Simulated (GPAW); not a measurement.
# Magnetic state of Mn2Ga2S5 from several starts

Does Mn2Ga2S5 prefer parallel or opposed moments, or none?

Calculated with GPAW 26.7.0; PBE with U = 4 eV on Mn d; plane waves with GPAW's PAW setups, scalar-relativistic.

### Step 1. The structure

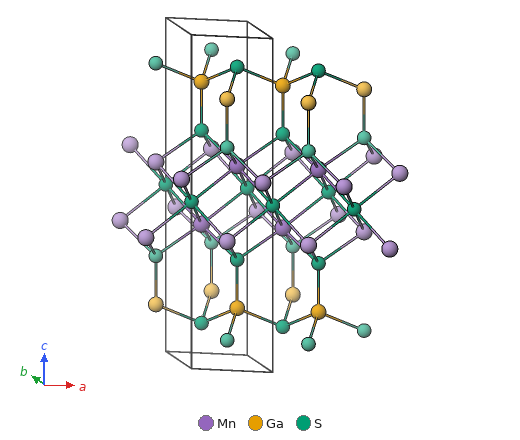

The starting structure, seen slightly off an axis (manganese purple, gallium orange, sulfur teal). 2×1×1 cells are drawn. Some periodic images of atoms are drawn too.

The cell comes from a database of computed structures and need not be the stable phase.

### Step 2. Start 1: ferro ++

The parallel start comes first: it fits the smallest cell, keeps the most symmetry and shows whether parallel moments form. A Hubbard term is added for the open shell, at a value in common use.

Input file order1.py:

```python
import json
import numpy as np
from ase import Atoms
from ase.parallel import paropen, parprint
from gpaw import GPAW

atoms = Atoms(['Mn', 'Mn', 'Ga', 'Ga', 'S', 'S', 'S', 'S', 'S'],
    cell=[[3.72795449, 0.0, 0.0],
         [-1.86397725, 3.22850329, 0.0],
         [0.0, 0.0, 15.333456]],
    scaled_positions=[[0.33333333, 0.66666667, 0.401899],
         [0.66666667, 0.33333333, 0.598101],
         [0.33333333, 0.66666667, 0.828604],
         [0.66666667, 0.33333333, 0.171396],
         [0.0, 0.0, 0.5],
         [0.33333333, 0.66666667, 0.68311],
         [0.66666667, 0.33333333, 0.31689],
         [0.33333333, 0.66666667, 0.105892],
         [0.66666667, 0.33333333, 0.894108]],
    pbc=True,
    magmoms=[4.5, 4.5, 0.0, 0.0, 0.0, 0.0, 0.0, 0.0, 0.0])
atoms.calc = GPAW(mode={'name': 'pw', 'ecut': 550},
    xc='PBE',
    kpts={'size': (8, 8, 2), 'gamma': True},
    occupations={'name': 'fermi-dirac', 'width': 0.02},
    convergence={'density': 1e-05, 'energy': 1e-05},
    maxiter=200,
    setups={'Mn': ':d,4.0'},
    txt='order1.txt')
e = atoms.get_potential_energy(force_consistent=True)
res = {'free_energy': e, 'energy_sigma0': atoms.get_potential_energy(), 'fermi_energy': atoms.calc.get_fermi_level()}
res['moments'] = atoms.get_magnetic_moments().tolist()
res['total'] = atoms.get_magnetic_moment()
parprint('site moments (muB):', np.round(res['moments'], 3))
parprint(f"total moment: {res['total']:.3f} muB")
parprint(f'free energy: {e:.6f} eV')
atoms.calc.write('order1.gpw')
with paropen('results.json', 'w') as f:
    json.dump(res, f)
```

The run is started by

```sh
$ OMP_NUM_THREADS=1 mpirun -n 2 gpaw python order1.py > order1.log
```

The log of the run:

```text
site moments (muB): [4.465 4.465 0.018 0.018 0.072 0.037 0.037 0.016 0.016]
total moment: 9.998 muB
free energy: -50.004945 eV

--- order1.txt ---
Input parameters:
  mode=PW(ecut=550),
  convergence={'density': 1e-05, 'energy': 1e-05},
  kpts=MonkhorstPack(size=(8, 8, 2), gamma=True),
  maxiter=200,
  occupations=Occupations(name='fermi-dirac', width=0.02),
  setups={'Mn': ':d,4.0'},
  xc=XC(name='PBE')

Diagonalizing LCAO Hamiltonian
Converting LCAO to pw mode

            S
        Ga

        S

            Mn

       SMn

            S

            Ga
        S

Atoms  # Å, Bohr magnetons
|   | symbol |         x |        y |         z |    initial magnetic moments |
|---|--------|-----------|----------|-----------|-----------------------------|
| 0 |     Mn | -0.000000 | 2.152336 |  6.162501 | ( 0.0000,  0.0000,  4.5000) |
| 1 |     Mn |  1.863977 | 1.076168 |  9.170955 | ( 0.0000,  0.0000,  4.5000) |
| 2 |     Ga | -0.000000 | 2.152336 | 12.705363 | ( 0.0000,  0.0000,  0.0000) |
| 3 |     Ga |  1.863977 | 1.076168 |  2.628093 | ( 0.0000,  0.0000,  0.0000) |
| 4 |      S |  0.000000 | 0.000000 |  7.666728 | ( 0.0000,  0.0000,  0.0000) |
| 5 |      S | -0.000000 | 2.152336 | 10.474437 | ( 0.0000,  0.0000,  0.0000) |
| 6 |      S |  1.863977 | 1.076168 |  4.859019 | ( 0.0000,  0.0000,  0.0000) |
| 7 |      S | -0.000000 | 2.152336 |  1.623690 | ( 0.0000,  0.0000,  0.0000) |
| 8 |      S |  1.863977 | 1.076168 | 13.709766 | ( 0.0000,  0.0000,  0.0000) |

Unit cell  # Å
| periodic |         x |        y |         z |   lengths |     angles |
|----------|-----------|----------|-----------|-----------|------------|
|      yes |  3.727954 | 0.000000 |  0.000000 |  3.727954 |  90.000000 |
|      yes | -1.863977 | 3.228503 |  0.000000 |  3.727954 |  90.000000 |
|      yes |  0.000000 | 0.000000 | 15.333456 | 15.333456 | 120.000000 |

Number of symmetries: 4

BZ-sampling:
  Number of BZ points: 128
  Number of IBZ points: 42

  Monkhorst-Pack size: [8, 8, 2]
  Monkhorst-Pack shift: [0.0625, 0.0625, 0.25]

K-points  # in reciprocal-cell coordinates
|     |                                coordinates |     weight |
|-----|--------------------------------------------|------------|
|   0 | (  0.00000000,   0.00000000,   0.00000000) | 0.00781250 |
|   1 | (  0.00000000,   0.00000000,   0.50000000) | 0.00781250 |
|   2 | (  0.12500000,  -0.12500000,   0.00000000) | 0.01562500 |
|   3 | (  0.12500000,  -0.12500000,   0.50000000) | 0.01562500 |
|   4 | (  0.12500000,   0.00000000,   0.00000000) | 0.03125000 |
|   5 | (  0.12500000,   0.00000000,   0.50000000) | 0.03125000 |
|   6 | (  0.12500000,   0.12500000,   0.00000000) | 0.01562500 |
|   7 | (  0.12500000,   0.12500000,   0.50000000) | 0.01562500 |
|   8 | (  0.25000000,  -0.25000000,   0.00000000) | 0.01562500 |
|   9 | (  0.25000000,  -0.25000000,   0.50000000) | 0.01562500 |
| ... |                                            |            |
|  41 | (  0.50000000,   0.50000000,   0.50000000) | 0.00781250 |

Plane wave coefficients: 5432
Cutoff: 550.0 eV

Spin-components: 2 (collinear spins)
Bands:           49
Projectors:      47
Spin-degeneracy: 1
Datatype:        complex128

Parallelization:
  kpt:    2
  domain: 1
  band:   1

Density:
  Valence electrons: 66.0
  Components: 2
  Grid points: [21 21 84]
  Charge: 0.0  # |e|

Potential:
  Grid points: [21 21 84]

species:
  Mn:
    name:    Manganese
    Z:       25.0
    valence: 15
    core:    10
    charge:  0.0  # [|e|]
    Hubbard: {U: 4.0,  # eV
              l: 2,
              scale: True}
    compensation charges:
      type: gauss
      rc: 0.38  # [Å]
      lmax: 2
    cutoffs:
      filter: 2.14  # [Å]
      core: 0.86  # [Å]
    projectors
    | kind |    occ | energy [eV] | rcut [Å] |
    |------|--------|-------------|----------|
    |   3s |  2.000 |     -85.859 |    1.275 |
    |   4s |  2.000 |      -5.106 |    1.275 |
    |   3p |  6.000 |     -54.597 |    1.281 |
    |   4p |  0.000 |      -1.371 |    1.281 |
    |   3d |  5.000 |      -6.771 |    1.138 |
    |    d |        |      20.441 |    1.138 |

    Using partial waves for Mn as LCAO basis

  Ga:
    name:    Gallium
    Z:       31.0
    valence: 3
    core:    28
    charge:  0.0  # [|e|]
    compensation charges:
      type: gauss
      rc: 0.37  # [Å]
      lmax: 2
    cutoffs:
      filter: 2.06  # [Å]
      core: 4.17  # [Å]
    projectors
    | kind |    occ | energy [eV] | rcut [Å] |
    |------|--------|-------------|----------|
    |   4s |  2.000 |      -8.945 |    1.164 |
    |   4p |  1.000 |      -2.580 |    1.164 |
    |    s |        |      18.266 |    1.164 |
    |    p |        |      24.631 |    1.164 |
    |    d |        |       0.000 |    1.164 |

    Using partial waves for Ga as LCAO basis

  S:
    name:    Sulfur
    Z:       16.0
    valence: 6
    core:    10
    charge:  0.0  # [|e|]
    compensation charges:
      type: gauss
      rc: 0.24  # [Å]
      lmax: 2
    cutoffs:
      filter: 1.77  # [Å]
      core: 1.66  # [Å]
    projectors
    | kind |    occ | energy [eV] | rcut [Å] |
    |------|--------|-------------|----------|
    |   3s |  2.000 |     -17.254 |    0.974 |
    |   3p |  4.000 |      -7.008 |    0.979 |
    |    s |        |       9.957 |    0.974 |
    |    p |        |      20.203 |    0.979 |
    |    d |        |       0.000 |    0.900 |

    Using partial waves for S as LCAO basis

Reference energy: -223085.618691  # eV

eigensolver:
  PPCG
  Converge bands: occupied
  niter=2

density mixing:
  MSR1-Mixer
  Pratt-step length: 0.05
  Maximum mixing coefficient: 0.75
  Old densities: 10
  SVD Regularization: 0.005
  Good broyden scale: 1.0
  Trust region scale: 1.0
  Backstep threshold: 4.0
  History deletion threshold: 6.0
  Fourier metric: weight=20.0, sigma=0.015

occupation numbers:
  Fermi-Dirac:
    width: 0.0200  # eV

poisson solver:
  ecut: 4400.0  # eV

xc functional:
  name: PBE with 2 nearest neighbor stencil

convergence criteria:
- Maximum integral of absolute [dens]ity change: 1e-05 electrons / valence electron
- Maximum [total energy] change in last 3 cyles: 1e-05 eV / valence electron
- Maximum integral of absolute [eigenst]ate change: 4e-08 eV^2 / valence electron
maximum number of iterations: 200

SCF iterations
|iter     |      energy | eigst |  dens |  magmom |
|---------|-------------|-------|-------|---------|
|iter:   1|  -50.923455 | +0.16 |       |  +9.0108|
|iter:   2|  -50.726839 | -1.29 | -0.97 |  +9.0603|
|iter:   3|  -50.320756 | -1.10 | -1.02 |  +9.5859|
|iter:   4|  -50.173038 | -1.66 | -1.36 |  +9.7684|
|iter:   5|  -50.085823 | -1.72 | -1.58 |  +9.8917|
|iter:   6|  -50.009025 | -2.10 | -1.82 |  +9.9410|
|iter:   7|  -50.004569 | -3.32 | -2.17 |  +9.9922|
|iter:   8|  -50.004798 | -4.28 | -2.78 | +10.0000|
|iter:   9|  -50.004810c| -5.30 | -3.16 |  +9.9989|
|iter:  10|  -50.004822c| -6.03 | -3.56 |  +9.9979|
|iter:  11|  -50.004820c| -6.85 | -3.99 |  +9.9981|
|iter:  12|  -50.004821c| -7.56c| -4.47 |  +9.9980|
|iter:  13|  -50.004821c| -8.02c| -4.90 |  +9.9980|
|iter:  14|  -50.004821c| -8.08c| -5.55c|  +9.9980|

Converged in 14 steps
Energy contributions relative to reference atoms: (reference = -223085.618691)

Energy contributions:
  Kinetic:          97.689665
  Coulomb:         -85.082332
  Zero:              0.583841
  External:          0.000000
  Xc:              -63.195870
  Entropy:          -0.000249
  Spinorbit:         0.000000
  ----------------------------
  Free energy:     -50.004945
  Extrapolated:    -50.004821

dipole moment: (-5.972626, -10.344892, -0.000218)  # |e|*Ang

Total magnetic moment: (0.000000, 0.000000, 9.997986)

Local magnetic moments
|        x |        y |        z |
|----------|----------|----------|
| 0.000000 | 0.000000 | 4.464790 |  # Mn   0
| 0.000000 | 0.000000 | 4.464790 |  # Mn   1
| 0.000000 | 0.000000 | 0.018460 |  # Ga   2
| 0.000000 | 0.000000 | 0.018460 |  # Ga   3
| 0.000000 | 0.000000 | 0.071542 |  # S    4
| 0.000000 | 0.000000 | 0.036933 |  # S    5
| 0.000000 | 0.000000 | 0.036933 |  # S    6
| 0.000000 | 0.000000 | 0.016085 |  # S    7
| 0.000000 | 0.000000 | 0.016085 |  # S    8

Fermi level: 5.511
Eigenvalues  # (at kpt = [0.000, 0.000, 0.000])
| band index |      eig [eV] | occ [0-1] |      eig [eV] | occ [0-1] |
|------------|---------------|-----------|---------------|-----------|
|          0 |       -75.710 |     1.000 |       -70.682 |     1.000 |
|        ... |               |           |               |           |
|         25 |         2.167 |     1.000 |         3.758 |     1.000 |
|         26 |         2.184 |     1.000 |         4.367 |     1.000 |
|         27 |         2.463 |     1.000 |         4.367 |     1.000 |
|         28 |         2.463 |     1.000 |         5.549 |     0.129 |
|         29 |         2.545 |     1.000 |         6.066 |     0.000 |
|         30 |         2.545 |     1.000 |         8.285 |     0.000 |
|         31 |         3.681 |     1.000 |         8.302 |     0.000 |
|         32 |         4.236 |     1.000 |         8.304 |     0.000 |
|         33 |         4.236 |     1.000 |         8.728 |     0.000 |
|         34 |         4.788 |     1.000 |         8.728 |     0.000 |
|         35 |         4.788 |     1.000 |         8.742 |     0.000 |
|         36 |         5.442 |     0.970 |         9.015 |     0.000 |
|         37 |         5.442 |     0.970 |         9.017 |     0.000 |
|         38 |         5.568 |     0.055 |         9.134 |     0.000 |
|         39 |         6.081 |     0.000 |         9.134 |     0.000 |
|         40 |         8.464 |     0.000 |         9.136 |     0.000 |
|        ... |               |           |               |           |
|         48 |        11.222 |     0.000 |        11.892 |     0.000 |

Gap: 0.108 eV
Transition (v -> c):
  (s=0, k=1, n=37, [0.00, 0.00, 0.50]) -> (s=1, k=0, n=28, [0.00, 0.00, 0.00])
Direct/indirect transitions are different
Direct gap: 0.108 eV
Transition at: (s=0->1, k=0, n=37, [0.00, 0.00, 0.00])
```

The job ended after 4.3 min (2 MPI ranks of Arm Neoverse V2, shared host; peak memory 0.92 GiB; 8.7 min of CPU time).

Spin moment in the augmentation sphere by atom:

| atom | spin moment in the augmentation sphere (μB) |
| --- | --- |
| Mn1 | 4.46 |
| Mn2 | 4.46 |
| Ga3 | 0.02 |
| Ga4 | 0.02 |
| S5 | 0.07 |
| S6 | 0.04 |
| S7 | 0.04 |
| S8 | 0.02 |
| S9 | 0.02 |

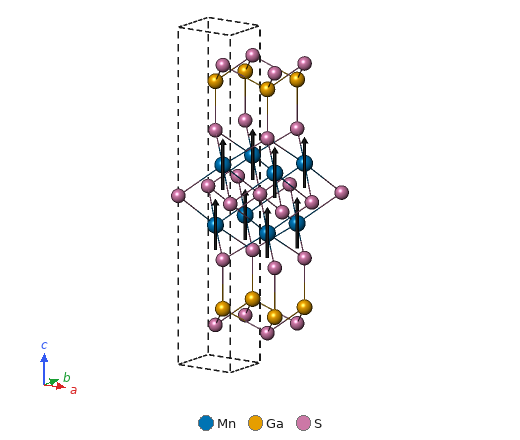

Spin moment in the augmentation sphere as arrows, the longest 4.46 μB. Up and down stand for the sign. Arrows give size and sign along the axis of quantisation, drawn up and down the page. 2×2×1 cells are drawn. Some periodic images of atoms are drawn too.

Numbers from this step:

* magnetization: 9.998 μB
* final state: ferromagnetic

After 14 cycles the largest moment stands at 4.46 μB.

[end of part 1 of 2]

[Logs and program files are shortened in this print: banners, set-up blocks, solver, clock and traceback lines can be left out without a mark of their own.]

[Logs are printed without paths, hosts, clocks, repeated set-up lines and the standing remarks that a program may print on its own settings, such as how far it seeks lower states.]

[Hosts, paths, dates, database ids (printed as entryN), source tags and the programs' standing remarks are cut or masked in the printed files.]

[Where a cell is said to come from a database of computed structures, the database is the Materials Project.]
